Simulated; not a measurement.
## Single-point calculation of WS₂

The run: single-point calculation of WS₂ (R3m, 3 atoms in the cell). Method and program: DFT PBE+D3(BJ), scalar-relativistic, plane waves, PAW, no spin polarisation.

The structure derives from an entry of the Crystallography Open Database. Figures and captions count atoms from 1; the log counts them from 0 in places.

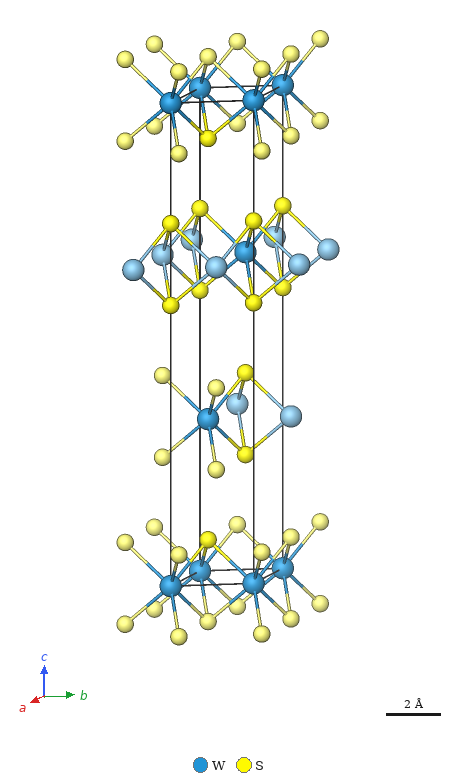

The input geometry (ball-and-stick view of the cell 3 times as large as that of the calculation, set on its symmetry axes, seen slightly off an axis; neighbours outside the cell are drawn fainter). Near neighbours in the crystal (not all of them lie inside the picture): W has 6 S at 2.39 to 2.42 Å; S has 3 W at 2.39 to 2.42 Å.

## Input
```yaml
crystal:
  lattice:
    - [1.579, 0.9116360751, 6.1633333333]
    - [-1.579, 0.9116360751, 6.1633333333]
    - [0.0, -1.8232721501, 6.1633333333]
  atoms:
    - { symbol: W, position: [0.0, 0.0, 0.0] }
    - { symbol: S, position: [0.2497, 0.2497, 0.2497] }
    - { symbol: S, position: [0.419, 0.419, 0.419] }
basis:
  ecutwfc: 420
kpoints:
  mp_grid: { grid: [6, 6, 6] }
hamiltonian:
  xc: pbe
  dispersion: d3bj
scf:
  occupations: { method: gaussian, width: 0.1 }
output:
  forces: true
  stress: true
  eigenvalues: true
```

Run on 2 threads of Intel Xeon @ 2.70GHz, 189 GiB of memory available, shared host.

Launch command:
```bash
dft run input.yaml --threads 2 --pin off --max-ram 5120MiB --backend cpu --events-out ev --progress --plain --runs-dir out
```

## Output
```
basis.fft_grid_basis auto: the FFT boxes are laid along the combinations [[1, 0, -1], [0, 1, -1], [0, 0, 1]] of the cell's own vectors, 3.158, 3.158 and 6.427 Å long. The dense box has 24×24×45 points. Along the cell's own vectors, as sized, it would have 45×45×45, 3.52 times as many. Of the 6 symmetry operations that the crystal satisfies within crystal.symmetry.tolerance (time reversal apart; of a slab, those that keep its plane) the dense box along the cell's own vectors carries 6, and the one as laid loses 4 of those. basis.fft_grid_basis: typed keeps the cell's own vectors: state it where this run's energies or levels are differenced outside the engine with another run's, or held beside a run that keeps those vectors.
Engine: dft, x86_64-unknown-linux-gnu
Pseudopotentials: kind: paw
Pseudopotential: W, paw, valence charge 14, recommended cutoff 420 eV (normal), W.paw
Pseudopotential: S, paw, valence charge 6, recommended cutoff 420 eV (normal), S.paw
Functional definition: PBE
  parameter kappa = 0.804
  parameter beta = 0.06672455060314922
  exchange = pbe_x(kappa = kappa, mu = beta*pi^2/3)
  correlation = pbe_c(beta = beta)
Crystal: 3 atoms, lattice volume = 53.232 Å³
Basis set: ecut = 420 eV, 1011 PW (Γ), FFT grids on a1−a3, a2−a3, a3, exchange–correlation on 48×48×90 points (8 copies of the dense FFT grid, shifted against one another)
Bands: 17, of which v1, the nominal top of the filled ones, is band 13 counted from 1 (12 counted from 0)
Symmetry: 6 space group operations
Space group: R3m (ITA 160), of the structure as read, at distance tolerance 3.8e-5 Å
k-points: 32 of 216 (time reversal used)
Non-local potential: W, projectors of the file, l = 0: 3, l = 1: 2, l = 2: 2, l = 3: 1
Non-local potential: S, projectors of the file, l = 0: 2, l = 1: 2, l = 2: 2
PAW form: soft (Blöchl's): semilocal exchange-correlation on the pseudo side does not see the compensation charge
PAW one-centre angular grid: W, 590 points (default); XC on 64 Gauss nodes
PAW one-centre angular grid: S, 110 points (default); XC on 64 Gauss nodes
Initial density: superposition of atomic densities (neutral atoms: chi_scale 0, normalization atom), corrected by the library's trained network
Initial wavefunctions: pseudopotential atomic-orbital guess
Functional: x = pbe(κ = 0.804, μ = 0.2195149727645171), c = pbe(β = 0.06672455060314922)
SCF iter   1: F=—  HF=-12192.641289 eV  |F-HF|=—  |Δ(HF+E_count)|=         —  Δρ=5.26e-3  dr2=7.44e-3  ethr=1.77e-3  ⟨swp⟩=5.7  Hψ=3051  notcnv=0
preconditioner: auto → none  [insulator: Δε(μ)=1.017 eV  Ē_g=8.847 eV  σ=0.100 eV  W_gap=1.00  n_scr=16 (ndim 8)  ℏωp=21.6 eV  f_vac=0.015  D(μ)=0.00/eV (n_scr^D=0)  ε∞_Penn≈7.0]
SCF iter   2: F=—  HF=-12192.645397 eV  |F-HF|=—  |Δ(HF+E_count)|=   4.11e-3  Δρ=3.44e-3  dr2=1.07e-2  ethr=2.86e-5  ⟨swp⟩=2.0  Hψ=1001  notcnv=0
SCF iter   3: F=—  HF=-12192.645275 eV  |F-HF|=—  |Δ(HF+E_count)|=   1.23e-4  Δρ=2.26e-3  dr2=3.85e-3  ethr=2.86e-5  ⟨swp⟩=2.1  Hψ=765  notcnv=0
SCF iter   4: F=—  HF=-12192.645679 eV  |F-HF|=—  |Δ(HF+E_count)|=   4.04e-4  Δρ=1.03e-3  dr2=4.53e-4  ethr=1.48e-5  ⟨swp⟩=2.2  Hψ=691  notcnv=0
SCF iter   5: F=—  HF=-12192.645882 eV  |F-HF|=—  |Δ(HF+E_count)|=   2.03e-4  Δρ=3.25e-4  dr2=5.69e-5  ethr=1.74e-6  ⟨swp⟩=2.2  Hψ=748  notcnv=0
SCF iter   6: F=—  HF=-12192.645867 eV  |F-HF|=—  |Δ(HF+E_count)|=   1.46e-5  Δρ=8.59e-5  dr2=2.23e-6  ethr=2.19e-7  ⟨swp⟩=2.1  Hψ=768  notcnv=0
SCF iter   7: F=—  HF=-12192.645870 eV  |F-HF|=—  |Δ(HF+E_count)|=   2.48e-6  Δρ=1.98e-5  dr2=4.17e-7  ethr=8.57e-9  ⟨swp⟩=2.0  Hψ=832  notcnv=0
SCF iter   8: F=-12192.645870 eV  HF=-12192.645870 eV  |F-HF|=2.72e-9  |Δ(HF+E_count)|=   9.19e-8  Δρ=5.13e-6  dr2=2.48e-8  ethr=3.85e-10  ⟨swp⟩=6.1  Hψ=2553  notcnv=0
SCF 1 converged in 8 iterations: F = -12192.645870 eV  dr2 = 2.48e-8
  greatest PAW one-centre occupation: 1.000 electrons in one spin orbital (limit 2), on the W atom at site 0 (counted from 0), in its partial waves of l = 0
```

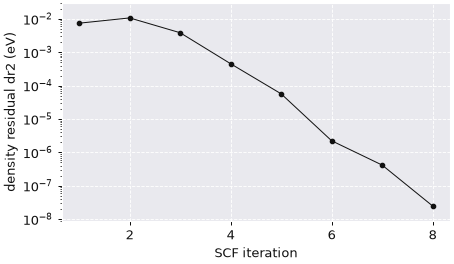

Convergence of the self-consistent field: density residual dr2 against the SCF iteration. The residual falls almost steadily, with no more than small rises.

```
SCF converged after 8 iterations
Free energy (F): -12192.645870 eV
Harris-Foulkes:  -12192.645870 eV  (|F-HF|=2.72e-9)
Internal energy: -12192.645870 eV  (E = F + TS)
E sigma→0 (E₀):  -12192.645870 eV
Fermi energy:    12.260054 eV
--- Per-component energies (eV) ---
  E_band       = -186.611869
  E_kinetic    = 667.581039
  E_local      = -1756.926610  (includes V_loc(G=0)·N_el)
  E_nonlocal   = 57.430208
  E_hartree    = 698.104703
  E_xc         = -462.675338
  E_vxc        = -415.735788  (∫ρ·V_xc dr)
  E_paw        = -9763.199321  (= ΣΔE_a)
  E_vpaw       = -135.164303  (= ΣTr[D̂ρ^β])
  E_aug_tail   = -0.000062  (compensation charges beyond the density's cutoff)
  E_ewald      = -1631.679458
  E_disp       = -1.281031  (pairwise vdW)
  E_smearing   = -0.000000  (= −TS)
  E_closure    = -0.000000  (closes the sum)
  Σ components = -12192.645870   (vs F -12192.645870, Δ=0.00e0)
--- Forces (eV/Å), atoms counted from 1 ---
  atom   1  W      0.00000000     0.00000000     0.60763748
  atom   2  S      0.00000000    -0.00000000    -0.52155379
  atom   3  S     -0.00000000    -0.00000000    -0.08608061
  max |Σ_I F_I| component: 3.08e-6 eV/Å
--- Stress (GPa, compression-positive) ---
        0.406553       0.000000      -0.000000
        0.000000       0.406553       0.000000
       -0.000000       0.000000       0.844921
  P = ⅓ Tr σ = 0.5527 GPa (5.527 kbar)
--- Band table (eV; the first three rows and the last of 32) ---
  k-point 0: bands = ["-62.8166", "-27.1231", "-26.9404", "-26.9404", "-3.9240", "-1.9303", "4.0931", "8.2075", "8.2075", "9.4557", "9.4557", "10.1760", "10.5538", "13.9418", "13.9418", "14.2863", "14.2863"]
  k-point 1: bands = ["-62.8119", "-27.1062", "-27.0332", "-26.9620", "-3.4630", "-1.7986", "4.6404", "7.2058", "8.2092", "8.6212", "8.8606", "10.1807", "10.5359", "13.2796", "13.9282", "14.1479", "14.6806"]
  k-point 2: bands = ["-62.8024", "-27.2145", "-27.0721", "-27.0048", "-2.3693", "-1.4922", "5.0522", "6.2428", "6.7118", "7.9337", "9.4211", "9.5452", "9.8344", "13.4616", "13.7826", "15.0818", "15.4470"]
  k-point 31: bands = ["-62.8166", "-27.1232", "-26.9404", "-26.9404", "-3.7015", "-2.3563", "5.1233", "7.9086", "8.1918", "8.1918", "9.4884", "9.4884", "11.7602", "14.0525", "14.0525", "14.1304", "14.1304"]
```

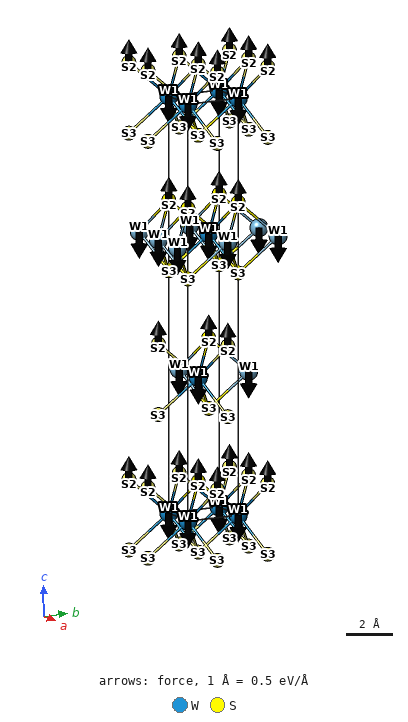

Forces on the atoms as black arrows (ball-and-stick view of the cell 3 times as large as that of the calculation, set on its symmetry axes, seen slightly off an axis; neighbours outside the cell are drawn fainter; atoms are numbered from 1 in the order of the input). The largest act on W1 (0.61 eV/Å); S2 (0.52 eV/Å). The geometry is not a stationary point of this energy.

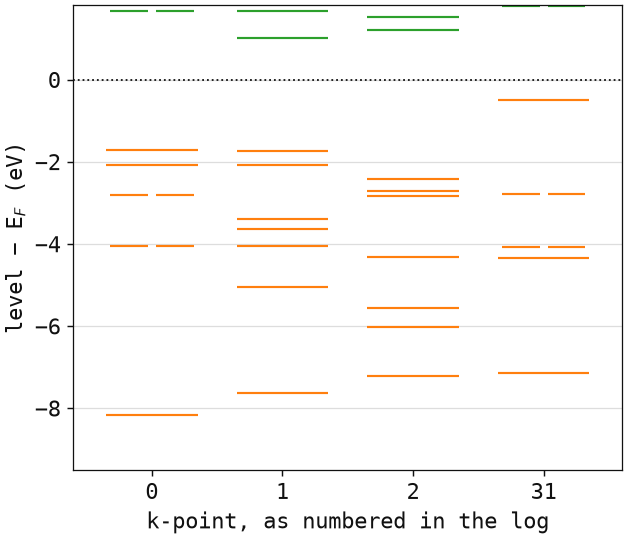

Kohn–Sham levels near the Fermi level (dotted) at the few k-points that the log prints; levels within 0.02 eV of each other stand side by side. Among these points the highest filled and lowest empty levels are 1.52 eV apart; the gap on the full mesh, 1.02 eV, has an edge at a point that isn't printed.

## Key numbers

```tsv
quantity	value
outcome	converged
space group (tolerance 0.01 Å)	R3m (160)
electrons treated	26
free energy	−12192.6459 eV
Fermi energy	12.260 eV
gap on the k-point mesh	1.02 eV
pressure	0.55 GPa
largest force (length of the vector)	0.608 eV/Å
wall time	1.9 s (CPU time 3.3 s)
peak memory	0.36 GiB
```

Spin–orbit coupling is left out, which matters for W.
